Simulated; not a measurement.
# C2H8GeSi: a spread of methods and bases

Aim: run C2H8GeSi under a spread of inputs, and see what each costs and gives.

Method: the settings change from run to run; program: unnamed code, Gaussian basis.

## Step 1: The geometry

An earlier PBE0-D4 in a triple-zeta def2 set relaxation fixed the geometry.

SMILES `[SiH3]/C=[CH]/[GeH3]`, 12 atoms, charge 0, spin multiplicity 1.

Atoms are counted from 1 here; the program's logs count them from 0.

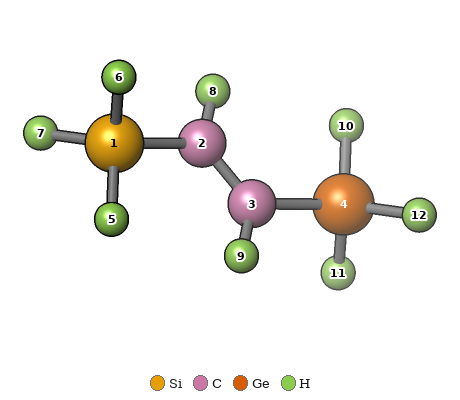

The geometry (silicon amber, carbon pink, germanium orange, hydrogen green); atoms are numbered from 1 in the order of the file.

## Step 2: SPW92/def2-SVPD

Options: atoms shaken by 0.15 Å, a grid of angular degree 23.

Contents of in.yaml:

```yaml
crystal:
  periodic: [false, false, false]
  atoms:
    - {symbol: Si, position_ang: [-0.238005, 2.265424, 0.196931]}
    - {symbol: C, position_ang: [-0.134904, 0.667002, -0.401592]}
    - {symbol: C, position_ang: [0.210147, -0.274036, 0.439039]}
    - {symbol: Ge, position_ang: [0.399448, -2.566860, -0.099260]}
    - {symbol: H, position_ang: [0.563174, 2.498985, 1.416973]}
    - {symbol: H, position_ang: [0.440183, 3.039493, -0.966557]}
    - {symbol: H, position_ang: [-1.570438, 2.884818, 0.169185]}
    - {symbol: H, position_ang: [-0.635357, 0.103401, -1.197167]}
    - {symbol: H, position_ang: [0.791450, -0.057555, 1.254873]}
    - {symbol: H, position_ang: [-0.575494, -2.134002, -1.574343]}
    - {symbol: H, position_ang: [-0.408431, -3.243087, 1.005732]}
    - {symbol: H, position_ang: [1.839742, -2.934478, -0.395259]}
basis:
  gaussian: {orbitals: def2-SVPD, final_grid: {core_spheres: 8, valence_spheres: 7, degree: 23}}
hamiltonian: {xc: {name: SPW92}}
output: {forces: true}
```

Command:

```bash
dft run in.yaml --threads 4 --pin off --events-out ev --progress --plain --max-ram 10444MiB
```

Log:

```text
Functional definition: SPW92
  name "SPW92"
  cite "Dirac, Proc. Camb. Phil. Soc. 26, 376 (1930) doi:10.1017/S0305004100016108"
  cite "Slater, Phys. Rev. 81, 385 (1951) doi:10.1103/PhysRev.81.385"
  cite "Perdew & Wang, Phys. Rev. B 45, 13244 (1992) doi:10.1103/PhysRevB.45.13244"
  exchange = slater_x
  correlation = pw_c
1487 factors; their error is unknown
mean field evaluation 1: about -66435.4752 eV, gradient 6.5e1 eV
mean field evaluation 2: about -66323.0528 eV, gradient 1.7e2 eV
mean field evaluation 4: about -66445.1238 eV, gradient 1.9e1 eV
mean field evaluation 8: about -66446.4709 eV, gradient 2.1e-1 eV
mean field evaluation 16: about -66446.4215 eV, gradient 5.0e-4 eV
mean field -66446.42153016 eV, -2441.8609522311 hartree, gradient 3.2e-5 eV, S^2 0.000000; 0 other end points of the search recorded, 0 dependent functions left out
the calculation of the forces begins
reference -66446.42157431 eV, -2441.8609538536 hartree; 33, 33 occupied and 133, 133 virtual orbitals, 1487 factors
Total energy: -66446.42157431 eV, -2441.8609538536 hartree
Atom 0 at    -0.238005     2.265424     0.196931 Å, force     0.831193     3.927611    -1.135192 eV/Å
Atom 1 at    -0.134904     0.667002    -0.401592 Å, force    -1.573695    -3.634296    -1.253529 eV/Å
Atom 2 at     0.210147    -0.274036     0.439039 Å, force     1.134909    -4.554386    -1.212563 eV/Å
Atom 3 at     0.399448    -2.566860    -0.099260 Å, force    -2.335835     4.361546    -1.513069 eV/Å
Atom 4 at     0.563174     2.498985     1.416973 Å, force     0.040961    -0.092662     0.465299 eV/Å
Atom 5 at     0.440183     3.039493    -0.966557 Å, force    -0.096099     0.144193     0.589376 eV/Å
Atom 6 at    -1.570438     2.884818     0.169185 Å, force    -0.687805     0.080149     0.346414 eV/Å
Atom 7 at    -0.635357     0.103401    -1.197167 Å, force    -0.414616     0.865280    -1.239528 eV/Å
Atom 8 at     0.791450    -0.057555     1.254873 Å, force     1.481421     0.634816     3.165442 eV/Å
Atom 9 at    -0.575494    -2.134002    -1.574343 Å, force     1.297001    -1.061659     1.808827 eV/Å
Atom 10 at    -0.408431    -3.243087     1.005732 Å, force     0.063317    -0.411973    -0.028966 eV/Å
Atom 11 at     1.839742    -2.934478    -0.395259 Å, force     0.259247    -0.258619     0.007488 eV/Å
Dipole moment:     0.084148    -0.391986     0.181625 e Å
```

Wall time 0.65 s (4 threads of Intel Xeon Platinum 8559C, shared host).

Largest force 5.174 eV/Å, dipole 2.11 D.

## Step 3: r2SCAN0/x2c-TZVPPall

Options: D3(BJ) with three-body dispersion, high accuracy.

Contents of in.yaml:

```yaml
crystal:
  periodic: [false, false, false]
  atoms:
    - {symbol: Si, position_ang: [-0.325708, 2.295287, 0.130359]}
    - {symbol: C, position_ang: [-0.294562, 0.497446, -0.358511]}
    - {symbol: C, position_ang: [0.301109, -0.447799, 0.371116]}
    - {symbol: Ge, position_ang: [0.340808, -2.325786, -0.127339]}
    - {symbol: H, position_ang: [0.402157, 2.455666, 1.416592]}
    - {symbol: H, position_ang: [0.320730, 3.136541, -0.913514]}
    - {symbol: H, position_ang: [-1.726020, 2.773661, 0.290128]}
    - {symbol: H, position_ang: [-0.788129, 0.206811, -1.287119]}
    - {symbol: H, position_ang: [0.796026, -0.164385, 1.299972]}
    - {symbol: H, position_ang: [-0.410573, -2.489058, -1.458525]}
    - {symbol: H, position_ang: [-0.331868, -3.184517, 0.958158]}
    - {symbol: H, position_ang: [1.793129, -2.808967, -0.287117]}
basis:
  gaussian: {orbitals: x2c-TZVPPall}
hamiltonian: {xc: {name: r2SCAN0}, dispersion: d3bjatm}
accuracy: high
output: {forces: true}
```

Same command.

Log:

```text
Functional definition: r2SCAN0
  name "r2SCAN0"
  cite "Bursch, Neugebauer, Ehlert & Grimme, J. Chem. Phys. 156, 134105 (2022) doi:10.1063/5.0086040"
  cite "Furness, Kaplan, Ning, Perdew & Sun, J. Phys. Chem. Lett. 11, 8208 (2020) doi:10.1021/acs.jpclett.0c02405"
  cite "Furness, Kaplan, Ning, Perdew & Sun, J. Phys. Chem. Lett. 11, 9248 (2020) doi:10.1021/acs.jpclett.0c03077"
  parent r2scan
  parameter a = 0.25
  parameter k0 = 0.174
  parameter k1 = 0.065
  parameter a1 = 4.9479
  exchange = (1 - a)*r2scan_x(k0 = k0, k1 = k1, a1 = a1) + a*exact_x
  correlation = r2scan_c
4626 factors; integrals over basis functions are off by at most 2.9e-8 eV
mean field evaluation 1: about -67201.7016 eV, gradient 4.8e1 eV
mean field evaluation 2: about -67198.4764 eV, gradient 5.7e1 eV
mean field evaluation 4: about -67206.9060 eV, gradient 1.1e0 eV
mean field evaluation 8: about -67207.0084 eV, gradient 2.5e-1 eV
mean field evaluation 16: about -67207.0086 eV, gradient 1.3e-5 eV
mean field -67207.00858471 eV, -2469.8120109417 hartree, gradient 3.5e-8 eV, S^2 0.000000; 0 other end points of the search recorded, 0 dependent functions left out
the calculation of the forces begins
reference -67207.00858561 eV, -2469.8120109746 hartree; 33, 33 occupied and 231, 231 virtual orbitals, 4626 factors
Total energy: -67207.09615136 eV, -2469.8152289566 hartree
Relativity: scalar
Atom 0 at    -0.325708     2.295287     0.130359 Å, force     0.004925     0.038654     0.021042 eV/Å
Atom 1 at    -0.294562     0.497446    -0.358511 Å, force     0.033158    -0.119553     0.018577 eV/Å
Atom 2 at     0.301109    -0.447799     0.371116 Å, force    -0.036228     0.047803    -0.045315 eV/Å
Atom 3 at     0.340808    -2.325786    -0.127339 Å, force    -0.004831    -0.056817    -0.025571 eV/Å
Atom 4 at     0.402157     2.455666     1.416592 Å, force    -0.072691    -0.017850    -0.129151 eV/Å
Atom 5 at     0.320730     3.136541    -0.913514 Å, force    -0.064298    -0.085013     0.101889 eV/Å
Atom 6 at    -1.726020     2.773661     0.290128 Å, force     0.137804    -0.048793    -0.017213 eV/Å
Atom 7 at    -0.788129     0.206811    -1.287119 Å, force     0.083345     0.028243     0.150742 eV/Å
Atom 8 at     0.796026    -0.164385     1.299972 Å, force    -0.079507    -0.057185    -0.153572 eV/Å
Atom 9 at    -0.410573    -2.489058    -1.458525 Å, force     0.130255     0.033706     0.232148 eV/Å
Atom 10 at    -0.331868    -3.184517     0.958158 Å, force     0.114883     0.150396    -0.182579 eV/Å
Atom 11 at     1.793129    -2.808967    -0.287117 Å, force    -0.246815     0.086409     0.029004 eV/Å
Dipole moment:     0.006465    -0.035990     0.000117 e Å
```

It took 19 s on 4 threads of Intel Xeon Platinum 8559C, shared host; peak memory 2.1 GiB.

Largest force 0.268 eV/Å, dipole 0.18 D.

## Step 4: PBE-QIDH/def2-mTZVPP

Options: charge +1, multiplicity 2.

in.yaml: that of step 3 with these lines changed.

```diff
@@ -16,5 +16,6 @@
 basis:
-  gaussian: {orbitals: x2c-TZVPPall}
-hamiltonian: {xc: {name: r2SCAN0}, dispersion: d3bjatm}
-accuracy: high
+  gaussian: {orbitals: def2-mTZVPP}
+total_charge: 1
+magnetization: {spin_polarized: true, initial_magnetization: 1}
+hamiltonian: {xc: {name: PBE-QIDH}}
 output: {forces: true}
```

The command is unchanged.

Log:

```text
Functional definition: PBE-QIDH
  name "PBE-QIDH"
  cite "Brémond, Sancho-García, Pérez-Jiménez & Adamo, J. Chem. Phys. 141, 031101 (2014) doi:10.1063/1.4890314"
  cite "Perdew, Burke & Ernzerhof, Phys. Rev. Lett. 77, 3865 (1996) doi:10.1103/PhysRevLett.77.3865"
  parameter a = 3^(-1/3)
  parameter c = 1/3
  exchange = (1 - a)*pbe_x + a*exact_x
  correlation = (1 - c)*pbe_c + c*(mp2_os + mp2_ss)
1337 factors; integrals over basis functions are off by at most 1.2e-3 eV
mean field evaluation 1: about -66549.2838 eV, gradient 3.7e1 eV
mean field evaluation 2: about -66549.2841 eV, gradient 3.7e1 eV
mean field evaluation 4: about -66557.7769 eV, gradient 4.1e0 eV
mean field evaluation 8: about -66558.1837 eV, gradient 2.5e-1 eV
mean field evaluation 16: about -66558.1861 eV, gradient 5.0e-4 eV
mean field evaluation 32: about -66557.7101 eV, gradient 4.3e0 eV
mean field -66558.18608229 eV, -2445.9682237651 hartree, gradient 9.2e-6 eV, S^2 0.755141; 4 other end points of the search recorded, 0 dependent functions left out
16 core orbitals not correlated: weight in the atoms' cores, before any rotation towards them, 1.000 or more for the frozen orbitals, at most 0.000 for the correlated occupied ones
reference -66558.18609628 eV, -2445.9682242795 hartree; 17, 16 occupied and 108, 109 virtual orbitals, 1337 factors
second order -17.32202663 eV of doubles, -0.00000000 eV of singles
the calculation of the forces begins
Total energy: -66563.96010516 eV, -2446.1804151919 hartree
Atom 0 at    -0.325708     2.295287     0.130359 Å, force     0.092842     1.731399     0.676907 eV/Å
Atom 1 at    -0.294562     0.497446    -0.358511 Å, force    -1.887884     2.734775    -2.392775 eV/Å
Atom 2 at     0.301109    -0.447799     0.371116 Å, force     1.896178    -2.996240     2.329421 eV/Å
Atom 3 at     0.340808    -2.325786    -0.127339 Å, force    -0.067376    -1.504670    -0.572230 eV/Å
Atom 4 at     0.402157     2.455666     1.416592 Å, force    -0.110203    -0.305590    -0.279401 eV/Å
Atom 5 at     0.320730     3.136541    -0.913514 Å, force    -0.064742    -0.434760    -0.066722 eV/Å
Atom 6 at    -1.726020     2.773661     0.290128 Å, force     0.083397    -0.408532    -0.154251 eV/Å
Atom 7 at    -0.788129     0.206811    -1.287119 Å, force     0.066495    -0.030393     0.105898 eV/Å
Atom 8 at     0.796026    -0.164385     1.299972 Å, force    -0.075601     0.082066    -0.103545 eV/Å
Atom 9 at    -0.410573    -2.489058    -1.458525 Å, force     0.149500     0.292134     0.343137 eV/Å
Atom 10 at    -0.331868    -3.184517     0.958158 Å, force     0.135534     0.451352    -0.046562 eV/Å
Atom 11 at     1.793129    -2.808967    -0.287117 Å, force    -0.218141     0.388457     0.160123 eV/Å
Dipole moment:    -0.084024     0.596065     0.036959 e Å
```

Run time: 11 s. Hardware: 4 threads of Intel Xeon Platinum 8559C, shared host; peak memory 0.9 GiB.

Largest force 4.243 eV/Å, ⟨S²⟩ 0.755.

## Step 5: RPBE/aug-pcseg-2

Set apart from the defaults: charge +1, multiplicity 2, density fitting with def2-universal-jkfit, a grid of angular degree 11, high accuracy.

in.yaml: that of step 4 with these lines changed.

```diff
@@ -16,6 +16,7 @@
 basis:
-  gaussian: {orbitals: def2-mTZVPP}
+  gaussian: {orbitals: aug-pcseg-2, fitting: {mean_field: def2-universal-jkfit}, final_grid: {core_spheres: 5, valence_spheres: 4, degree: 11}}
 total_charge: 1
 magnetization: {spin_polarized: true, initial_magnetization: 1}
-hamiltonian: {xc: {name: PBE-QIDH}}
+hamiltonian: {xc: {name: RPBE}}
+accuracy: high
 output: {forces: true}
```

Same command.

Log:

```text
Functional definition: RPBE
  name "RPBE"
  cite "Hammer, Hansen & Nørskov, Phys. Rev. B 59, 7413 (1999) doi:10.1103/PhysRevB.59.7413"
  cite "Perdew, Burke & Ernzerhof, Phys. Rev. Lett. 77, 3865 (1996) doi:10.1103/PhysRevLett.77.3865"
  parameter kappa = 0.804
  parameter beta = 0.06672455060314922
  exchange = rpbe_x(kappa = kappa, mu = beta*pi^2/3)
  correlation = pbe_c(beta = beta)
688 factors; integrals over basis functions are off by at most 1.2e0 eV
mean field evaluation 1: about -66564.7645 eV, gradient 6.6e1 eV
mean field evaluation 2: about -66286.8850 eV, gradient 1.6e2 eV
mean field evaluation 4: about -66576.3616 eV, gradient 3.9e1 eV
mean field evaluation 8: about -66588.7906 eV, gradient 2.0e0 eV
mean field evaluation 16: about -66588.7885 eV, gradient 2.4e-3 eV
mean field evaluation 32: about -66588.7885 eV, gradient 8.0e-7 eV
mean field evaluation 64: about -66587.3786 eV, gradient 2.9e0 eV
mean field -66588.78848077 eV, -2447.0928411664 hartree, gradient 6.3e-8 eV, S^2 0.752750; 6 other end points of the search recorded, 0 dependent functions left out
the calculation of the forces begins
reference -66588.78849278 eV, -2447.0928416078 hartree; 33, 32 occupied and 352, 353 virtual orbitals, 688 factors
Total energy: -66588.78849278 eV, -2447.0928416078 hartree
Atom 0 at    -0.325708     2.295287     0.130359 Å, force     0.365908     0.608538     0.803115 eV/Å
Atom 1 at    -0.294562     0.497446    -0.358511 Å, force    -1.496811     2.099706    -1.917916 eV/Å
Atom 2 at     0.301109    -0.447799     0.371116 Å, force     1.517578    -2.246847     1.910591 eV/Å
Atom 3 at     0.340808    -2.325786    -0.127339 Å, force    -0.355041    -0.422975    -0.736940 eV/Å
Atom 4 at     0.402157     2.455666     1.416592 Å, force     0.030132    -0.154132     0.005271 eV/Å
Atom 5 at     0.320730     3.136541    -0.913514 Å, force     0.040672     0.094005    -0.444095 eV/Å
Atom 6 at    -1.726020     2.773661     0.290128 Å, force    -0.422566     0.012074    -0.171642 eV/Å
Atom 7 at    -0.788129     0.206811    -1.287119 Å, force    -0.130597    -0.007920    -0.224460 eV/Å
Atom 8 at     0.796026    -0.164385     1.299972 Å, force     0.119327     0.075553     0.225764 eV/Å
Atom 9 at    -0.410573    -2.489058    -1.458525 Å, force    -0.039215     0.107591    -0.033927 eV/Å
Atom 10 at    -0.331868    -3.184517     0.958158 Å, force     0.004315    -0.114865     0.398388 eV/Å
Atom 11 at     1.793129    -2.808967    -0.287117 Å, force     0.366297    -0.050729     0.185852 eV/Å
Dipole moment:    -0.078250     0.545431     0.031652 e Å
```

It took 17 s on 4 threads of Intel Xeon Platinum 8559C, shared host; peak memory 1.3 GiB.

Largest force 3.317 eV/Å, ⟨S²⟩ 0.753.

## Step 6: B2GP-PLYP/def2-mTZVP

Options: charge +1, multiplicity 2.

in.yaml: that of step 5 with these lines changed.

```diff
@@ -16,7 +16,5 @@
 basis:
-  gaussian: {orbitals: aug-pcseg-2, fitting: {mean_field: def2-universal-jkfit}, final_grid: {core_spheres: 5, valence_spheres: 4, degree: 11}}
+  gaussian: {orbitals: def2-mTZVP}
 total_charge: 1
 magnetization: {spin_polarized: true, initial_magnetization: 1}
-hamiltonian: {xc: {name: RPBE}}
-accuracy: high
-output: {forces: true}
+hamiltonian: {xc: {name: B2GP-PLYP}}
```

Same command.

Log:

```text
Functional definition: B2GP-PLYP
  name "B2GP-PLYP"
  cite "Karton, Tarnopolsky, Lamère, Schatz & Martin, J. Phys. Chem. A 112, 12868 (2008) doi:10.1021/jp801805p"
  cite "Becke, Phys. Rev. A 38, 3098 (1988) doi:10.1103/PhysRevA.38.3098"
  cite "Lee, Yang & Parr, Phys. Rev. B 37, 785 (1988) doi:10.1103/PhysRevB.37.785"
  parameter a = 0.65
  parameter c = 0.36
  exchange = (1 - a)*b88_x + a*exact_x
  correlation = (1 - c)*lyp_c + c*(mp2_os + mp2_ss)
1163 factors; integrals over basis functions are off by at most 9.8e-4 eV
mean field evaluation 1: about -66551.5377 eV, gradient 3.9e1 eV
mean field evaluation 2: about -66551.5369 eV, gradient 3.9e1 eV
mean field evaluation 4: about -66560.8490 eV, gradient 4.0e0 eV
mean field evaluation 8: about -66561.2192 eV, gradient 2.5e-1 eV
mean field evaluation 16: about -66561.2213 eV, gradient 6.5e-4 eV
mean field evaluation 32: about -66560.7512 eV, gradient 4.2e0 eV
mean field -66561.22132969 eV, -2446.0797670500 hartree, gradient 7.4e-6 eV, S^2 0.755010; 4 other end points of the search recorded, 0 dependent functions left out
16 core orbitals not correlated: weight in the atoms' cores, before any rotation towards them, 1.000 or more for the frozen orbitals, at most 0.000 for the correlated occupied ones
reference -66561.22148673 eV, -2446.0797728211 hartree; 17, 16 occupied and 87, 88 virtual orbitals, 1163 factors
second order -16.13160897 eV of doubles, -0.00000000 eV of singles
Total energy: -66567.02886597 eV, -2446.2931900715 hartree
```

Wall time 4.4 s (4 threads of Intel Xeon Platinum 8559C, shared host).

⟨S²⟩ 0.755.

## Step 7: B2PLYP/x2c-TZVPPall

in.yaml: that of step 6 with these lines changed.

```diff
@@ -16,5 +16,3 @@
 basis:
-  gaussian: {orbitals: def2-mTZVP}
-total_charge: 1
-magnetization: {spin_polarized: true, initial_magnetization: 1}
-hamiltonian: {xc: {name: B2GP-PLYP}}
+  gaussian: {orbitals: x2c-TZVPPall}
+hamiltonian: {xc: {name: B2PLYP}}
```

The command is unchanged.

Log:

```text
Functional definition: B2PLYP
  name "B2PLYP"
  cite "Grimme, J. Chem. Phys. 124, 034108 (2006) doi:10.1063/1.2148954"
  cite "Becke, Phys. Rev. A 38, 3098 (1988) doi:10.1103/PhysRevA.38.3098"
  cite "Lee, Yang & Parr, Phys. Rev. B 37, 785 (1988) doi:10.1103/PhysRevB.37.785"
  parameter a = 0.53
  parameter c = 0.27
  exchange = (1 - a)*b88_x + a*exact_x
  correlation = (1 - c)*lyp_c + c*(mp2_os + mp2_ss)
1551 factors; integrals over basis functions are off by at most 1.0e-3 eV
mean field evaluation 1: about -67184.4188 eV, gradient 4.1e1 eV
mean field evaluation 2: about -67184.4970 eV, gradient 4.1e1 eV
mean field evaluation 4: about -67188.3856 eV, gradient 2.8e0 eV
mean field evaluation 8: about -67188.4085 eV, gradient 2.9e-1 eV
mean field evaluation 16: about -67188.4086 eV, gradient 8.4e-5 eV
mean field -67188.40863917 eV, -2469.1284755503 hartree, gradient 3.6e-6 eV, S^2 0.000000; 0 other end points of the search recorded, 0 dependent functions left out
16 core orbitals not correlated: weight in the atoms' cores, before any rotation towards them, 1.000 or more for the frozen orbitals, at most 0.000 for the correlated occupied ones
reference -67188.40883707 eV, -2469.1284828231 hartree; 17, 17 occupied and 231, 231 virtual orbitals, 1551 factors
second order -24.09611585 eV of doubles, -0.00000000 eV of singles
Total energy: -67194.91478835 eV, -2469.3675721228 hartree
Relativity: scalar
```

Run time: 4.4 s. Hardware: 4 threads of Intel Xeon Platinum 8559C, shared host; peak memory 0.73 GiB.

## Step 8: wB97M-V/cc-pVTZ

Options: charge -1, multiplicity 2, density fitting with cc-pVTZ-jkfit, finite nuclei, relativity set to scalar, high accuracy.

in.yaml: that of step 7 with these lines changed.

```diff
@@ -16,3 +16,6 @@
 basis:
-  gaussian: {orbitals: x2c-TZVPPall}
-hamiltonian: {xc: {name: B2PLYP}}
+  gaussian: {orbitals: cc-pVTZ, fitting: {mean_field: cc-pVTZ-jkfit}, nuclear_model: gaussian}
+total_charge: -1
+magnetization: {spin_polarized: true, initial_magnetization: 1}
+hamiltonian: {xc: {name: wB97M-V}, pseudopotentials: {relativity: scalar}}
+accuracy: high
```

The command is unchanged.

Log:

```text
Functional definition: wB97M-V
  name "wB97M-V"
  cite "Mardirossian & Head-Gordon, J. Chem. Phys. 144, 214110 (2016) doi:10.1063/1.4952647"
  cite "Becke, J. Chem. Phys. 107, 8554 (1997) doi:10.1063/1.475007"
  cite "Vydrov & Van Voorhis, J. Chem. Phys. 133, 244103 (2010) doi:10.1063/1.3521275"
  # Of w^i u^j: cxij and so on, Table III.
  parameter omega = 0.3/bohr
  parameter cx = 0.15
  parameter cx01 = 1.007
  parameter cx10 = 0.259
  parameter css00 = 0.443
  parameter css04 = -1.437
  parameter css10 = -4.535
  parameter css20 = -3.390
  parameter css43 = 4.278
  parameter cos00 = 1.000
  parameter cos10 = 1.358
  parameter cos20 = 2.924
  parameter cos21 = -8.812
  parameter cos60 = -1.390
  parameter cos61 = 9.142
  parameter b = 6.0
  parameter c = 0.01
  gx(w, u) = 1 - cx + cx01*u + cx10*w
  gss(w, u) = css00 + css04*u^4 + css10*w + css20*w^2 + css43*w^4*u^3
  gos(w, u) = cos00 + cos10*w + (cos20 + cos21*u)*w^2 + (cos60 + cos61*u)*w^6
  exchange = spin_sum(e_x_unif_sr(omega)*gx(b97_w, b97_u_x)) + cx*exact_x_sr(omega) + exact_x_lr(omega)
  correlation = spin_sum(e_c_pw_mod_same_spin*gss(b97_w, b97_u_same))
      + integral(e_c_pw_mod_opposite_spin*gos(b97_w_opposite, b97_u_opposite)) + vv10(b, c)
726 factors; integrals over basis functions are off by at most 7.4e-1 eV
726 factors; integrals over basis functions are off by at most 5.5e-7 eV
mean field evaluation 1: about -67073.8450 eV, gradient 2.6e1 eV
mean field evaluation 2: about -67073.8236 eV, gradient 2.6e1 eV
mean field evaluation 4: about -67076.8429 eV, gradient 8.3e-1 eV
mean field evaluation 8: about -67076.8558 eV, gradient 2.3e-2 eV
mean field evaluation 16: about -67076.8558 eV, gradient 8.1e-5 eV
mean field evaluation 32: about -67075.9302 eV, gradient 7.5e0 eV
mean field -67076.85577520 eV, -2465.0289834128 hartree, gradient 9.1e-8 eV, S^2 0.752331; 2 other end points of the search recorded, 0 dependent functions left out
reference -67076.85578109 eV, -2465.0289836294 hartree; 34, 33 occupied and 215, 216 virtual orbitals, 726 factors
Total energy: -67076.85578109 eV, -2465.0289836294 hartree
Relativity: scalar
```

Run time: 40 s. Hardware: 4 threads of Intel Xeon Platinum 8559C, shared host; peak memory 1.9 GiB.

⟨S²⟩ 0.752.

(Continued in part 2 of 2.)
